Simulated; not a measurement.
# Which axis? Three views of BiClO

BiClO in the tetragonal space group P4/nmm; a = 3.894 Å and c = 7.579 Å. The picture shows the structure after relaxing cell and atoms with r²SCAN.

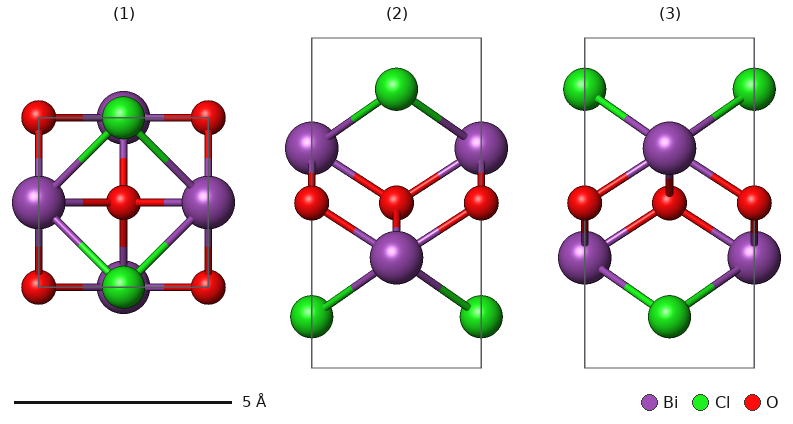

## Read from the plot

1. Which panel looks down c?

## Answers

1. Panel (1). Down c the outline of a tetragonal cell is a square, 3.89 Å on a side. The other two show rectangles of 3.89 by 7.58 Å.

Atoms that lie behind one another merge in such a view: the 13 balls drawn show at 9 places down a, 9 places down b and 9 places down c.

Measured cost: 23 s on 4 threads of Intel Xeon Platinum 8375C at 2.90GHz (Ice Lake), shared host (cell relaxation, r2SCAN, BiClO, 6 atoms, k-mesh 6×6×4, cutoff 500 eV).
